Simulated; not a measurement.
# Charge state +1 of Be_Al in AlN (P6_3mc), part 2 of 2

One charge state (+1) of a substitutional impurity in AlN (P6_3mc), run in a cell of 72 host atoms with 1 Al taken out and 1 Be put in.

Plane-wave PAW DFT, r2SCAN; relaxation and single points of a defect supercell at fixed charge in a uniform background.

So far: Starting point; Relaxation, r2SCAN.

## 3. Single point on the relaxed structure

Level of this step: plane-wave PAW DFT, r2SCAN; single point of a charged defect supercell on the structure relaxed with r2SCAN; PAW set soft_1.

Defect states can disperse in a cell of this size, so the energy is taken again at a 2×2×2 shifted mesh, on the relaxed structure. This run also reports how far each state near the gap is spread.

The sampling is now a 2×2×2 shifted mesh.

qp1.point/input.yaml reads:

```yaml
crystal:
  checkpoint: "../qp1.relax.run"
  host: checkpoint
total_charge: 1
basis:
  ecutwfc: 500
  xc_grid: 2
hamiltonian:
  xc: r2scan
  pseudopotentials: { kind: paw, paw: { folder: soft_1 } }
kpoints:
  mp_grid: { grid: [2, 2, 2], shift: [0.5, 0.5, 0.5] }
scf:
  occupations: { method: fermi_dirac, width: 0.01 }
  max_iter: 60
output:
  forces: true
  eigenvalues: true
  charged_corrections:
    epsilon: [4.49, 4.49, 4.72]
    static_epsilon: [8.15, 8.15, 9.65]
    defect_position: [0.444444, 0.555556, 0.499602]
  eigenstates: { localisation: true }
  populations: true
  band_densities: [{ bands: [v1, v1] }, { bands: [c1, c1] }]
  write_density: true
  write_potential: true
  volumetric_format: npy
checkpoint:
  read: "../qp1.relax.run"
  write: "../qp1.point.run"
  compress: false
  write_wavefunctions: false
  write_every: 100000
```

Run with:

```bash
$ dft run input.yaml --threads 4 --pin off --max-ram 7536MiB --backend cpu --events-out ev --progress --plain --runs-dir out
```

Numbers of over 12 decimals in the logs are rounded to 6 here.

Log:

```text
[...]
crystal.checkpoint: the structure is that of <dir>, a `relax` run, at its step 7: its result, under r2scan at a charge of 1 e; 72 atoms read, 0 with a starting moment; crystal.structure_sha256 for this input is
[...]
Crystal: 72 atoms, lattice volume = 748.907 Å³
Basis set: ecut = 500 eV, 18913 PW (Γ), exchange–correlation on 144×144×150 points (8 copies of the dense FFT grid, shifted against one another)
Bands: 215, of which v1, the nominal top of the filled ones, is band 143 counted from 1 (142 counted from 0)
Symmetry: 1 space group operations
[...]
k-points: 4 of 8 (time reversal used)
[...]
Stability of the state it starts from, as read at its close in the unpolarized treatment: not read negative (Ritz values of 1 − χ₀K, real part plus size of imaginary part, from 0.99 to 1.2, by its mixing steps under no symmetry)
[...]
SCF iter   9: F=-32981.419302 eV  HF=-32981.419302 eV  |F-HF|=7.28e-9  |Δ(HF+E_count)|=   5.34e-8  Δρ=2.14e-6  dr2=2.90e-8  dr2_τ=1.77e-9  ethr=3.50e-11  ⟨swp⟩=8.0  Hψ=5068  notcnv=0
SCF 1 converged in 9 iterations: F = -32981.419302 eV  dr2 = 2.90e-8
[...]
SCF converged after 9 iterations
Free energy (F): -32981.419302 eV
[...]
Internal energy: -32981.419257 eV  (E = F + TS)
E sigma→0 (E₀):  -32981.419279 eV
Entropy (-TS):   -0.000045 eV (-0.001 meV/atom)
Fermi energy:    6.641265 eV
[...]
--- Forces (eV/Å), atoms counted from 1 ---
  atom   1  Al     0.06387788    -0.00851759    -0.01583412
  atom   2  Al    -0.00771115     0.04274880     0.00762082
  [... 6 atoms left out ...]
  atom   9  Al     0.07506300     0.02082966    -0.03039240
  [... 1 atom left out ...]
  atom  11  N     -0.01053089    -0.07036807    -0.01838266
  [... 1 atom left out ...]
  atom  13  Al     0.10392324     0.04444705     0.02759156
  [... 19 atoms left out ...]
  atom  33  Al     0.06207969     0.02921784     0.01361219
  atom  34  Be    -0.03603089     0.08514883     0.02339339
  atom  35  N      0.03723290    -0.08137649    -0.02302433
  [... 1 atom left out ...]
  atom  37  Al    -0.00086470     0.03313164    -0.00348856
  [... 2 atoms left out ...]
  atom  40  N     -0.04587687    -0.00206595     0.04084238
  atom  41  Al     0.03071055    -0.01557831     0.02632193
  [... 1 atom left out ...]
  atom  43  N      0.07237578    -0.05541203    -0.04962504
  [... 29 atoms left out ...]
  max |Σ_I F_I| component: 7.74e-3 eV/Å
[...]
F Makov-Payne    = n/a  (the rows are of the electrons' constant alone; dft place-levels tells what screens the charge)
[...]
--- Band table (eV) ---
[...]
[... further k-points left out ...]
--- Löwdin populations: 72 sites ---
  site symbol       q [e]
     0     Al      1.8577
     1     Al      1.8676
  [... 6 atoms left out ...]
     8     Al      1.8845
  [... 1 atom left out ...]
    10      N      6.1556
  [... 1 atom left out ...]
    12     Al      1.8607
  [... 19 atoms left out ...]
    32     Al      1.8847
    33     Be      0.4177
    34      N      6.1531
  [... 1 atom left out ...]
    36     Al      1.8608
  [... 2 atoms left out ...]
    39      N      5.8651
    40     Al      1.8845
  [... 1 atom left out ...]
    42      N      6.1498
  [... 29 atoms left out ...]
  spilling = 0.008801 (of n_electrons = 286.000000)
--- Band densities, each state counted as filled ---
  window                                       electrons  max residual (eV)  cut levels
  bands: [v1, v1]                               2.000000             3.0e-9           0
  bands: [c1, c1]                               2.000000             1.8e-5           0
```

Run time: 97 s. Hardware: 4 threads of Intel Xeon Platinum 8259CL at 2.50GHz (Skylake/Cascade Lake), shared host; peak memory 4 GiB.

Under r2SCAN at a 2×2×2 shifted mesh the largest force component on this structure is 0.10 eV/Å, so it isn't at rest in these settings.

From eigenstates.tsv, first k-point; energies on the run's zero. The participation number counts the atoms that a state is spread over, of 72; bands count from 0.

```
spin  band  energy (eV)  occupation  participation  largest share on  share
both   137        6.185        2.00           29.0               N40   0.09
both   138        6.213        2.00           43.2               N59   0.04
both   139        6.253        2.00           37.5               N35   0.07
both   140        6.421        2.00           37.3               N43   0.06
both   141        6.451        2.00           37.3               N27   0.04
both   142        6.520        2.00           36.8               N51   0.05
both   143        6.749        0.00           10.1               N40   0.28
both   144       12.756        0.00           67.8              Al57   0.02
both   145       12.812        0.00           65.0              Al70   0.03
both   146       12.924        0.00           68.4               N51   0.02
both   147       13.048        0.00           63.1              Al54   0.03
```

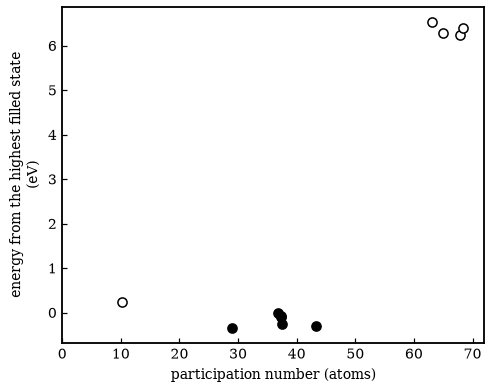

States next to the filling edge at the first k-point: energy against spread. Filled marks are occupied, open marks empty.

Under r2SCAN at the first k-point of a 2×2×2 shifted mesh, the highest filled state is spread over 37 of 72 atoms, and the lowest empty one, 0.23 eV above it, is spread over 10 of 72 atoms.

Valence electrons by atom (Löwdin), nearest atoms first, with the excess over far atoms of the same element, which can also hold differences between inequivalent host sites (the log counts sites from 0):

| atom | distance from the centre (Å) | electrons | excess |
| --- | --- | --- | --- |
| Be34 | 0.29 | 0.418 | - |
| N11 | 1.80 | 6.156 | 0.107 |
| N35 | 1.80 | 6.153 | 0.105 |
| N43 | 1.82 | 6.150 | 0.102 |
| N40 | 2.05 | 5.865 | -0.183 |
| Al9 | 3.05 | 1.884 | 0.028 |
| Al33 | 3.05 | 1.885 | 0.028 |
| Al41 | 3.06 | 1.885 | 0.028 |

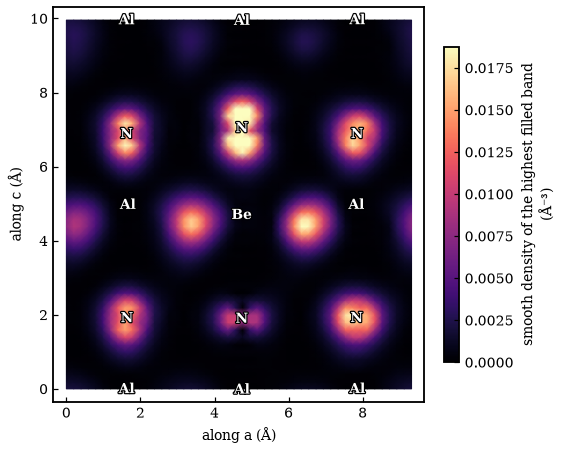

Smooth density of the highest filled band in the ac plane at fractional y = 0.556, through the centre, with atoms of Al and N and Be within 0.45 Å of it.

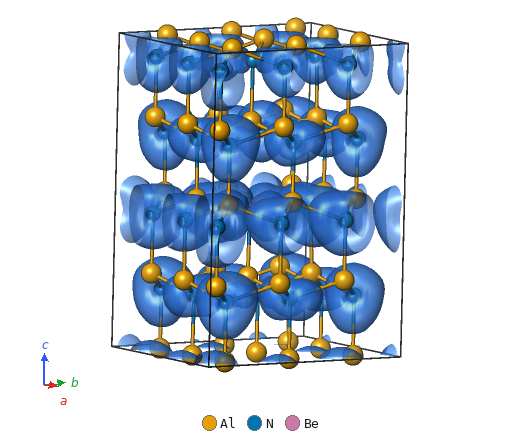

Surface of smooth density of the highest filled band = 0.0052 Å⁻³, which holds about 70 % of the integral of its size.

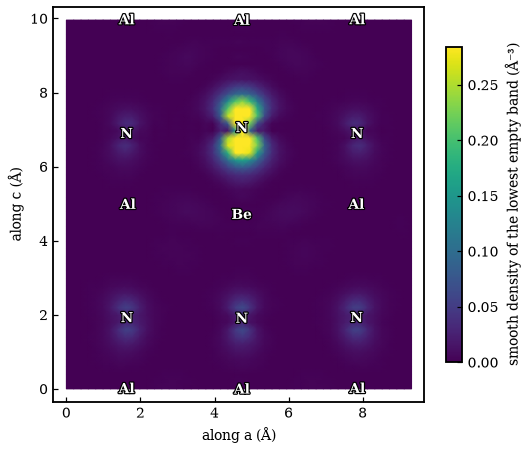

Smooth density of the lowest empty band in the ac plane at fractional y = 0.556, through the centre, with atoms of Al and N and Be within 0.45 Å of it.

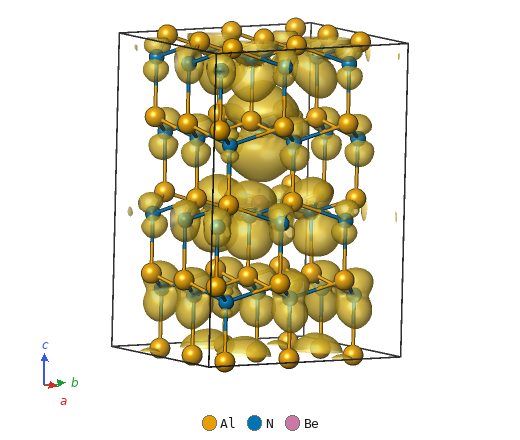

Surface of smooth density of the lowest empty band = 0.0067 Å⁻³, which holds about 70 % of the integral of its size.

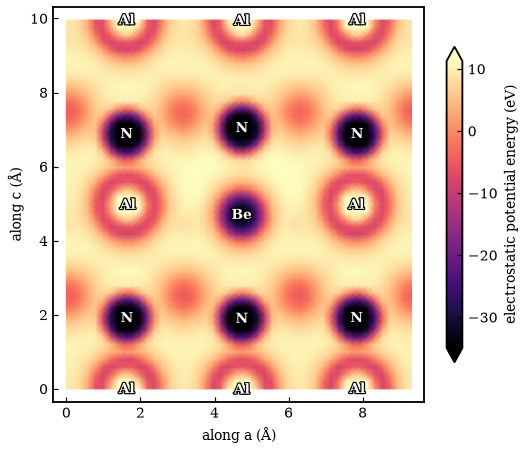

Electrostatic potential energy in the ac plane at fractional y = 0.556, through the centre, with atoms of Al and N and Be within 0.45 Å of it. With pseudopotentials it is smooth inside the atoms' cores, unlike the true potential.

From the caveats of place-levels on the r2SCAN run of this state at a 2×2×2 shifted mesh, each cut to its opening words:

- charge +1: it parts from the run at its places by a charge that spreads by about 1.9 Å along one vector (1.7 Å or more is wide), by the spins about the atoms, where the [...]

## 4. Outcome

```yaml
charge: +1
total_moment: none, the run has no spin polarisation
energy_over_the_lowest_state_of_this_charge_uncorrected: 0.11 eV
energy_gained_in_the_first_finished_relaxation_of_this_state_as_set_up: 2.11 eV, from the randomly displaced start
largest_displacement_from_the_ideal_sites: 0.28 Å
neighbours_of_be34: N 1.73, N 1.74, N 1.75, N 2.34, N 2.80, Al 2.82, Al 2.82, Al 2.83 Å
move_of_be34_off_its_site: 0.29 Å
highest_filled_state_at_the_first_k_point: spread over 37 of 72 atoms
lowest_empty_state_at_the_first_k_point: 0.23 eV above it, spread over 10 of 72 atoms
```

What this shows: At charge +1 the cell relaxes by 2.11 eV from its start (a figure that depends in part on that start) in its first finished relaxation; after the last one (r2SCAN) atoms stand up to 0.28 Å from the ideal sites; at the first k-point the highest filled state is spread over 37 of 72 atoms and the lowest empty one lies 0.23 eV above it. place-levels (r2SCAN) holds charge +1 at 2 μB (lowest) and 0 μB (0.11 eV over the lowest), and puts (+1/0) at -0.08 eV (with band filling) above the valence top, with a gap of 4.88 eV. Another run of this charge, with another spin or start, lies 0.11 eV lower under r2SCAN at a 2×2×2 shifted mesh, a margin that sampling or further relaxation can turn. The energy fell by 2.107 eV from the randomly displaced start; against the sites as typed, Be34 ends farthest off, by 0.28 Å, once the mean shift is taken out. Limits: r2SCAN makes the gap too small and tends to spread out bound carriers; force components of up to 0.10 eV/Å remain in a run at the final settings.

[Logs are printed without paths, hosts, clocks, repeated set-up lines and the standing remarks that a program may print on its own settings, such as how far it seeks lower states.]

[Hosts, paths, dates, database ids (printed as entryN), source tags and the programs' standing remarks are cut or masked in the printed files.]

[A defect's name tells the site on which it was built; relaxed atoms can leave that site.]

[For some hosts the program warned that the k-mesh of the response run may be too coarse for force constants and the static dielectric constant; such warnings are not shown here.]
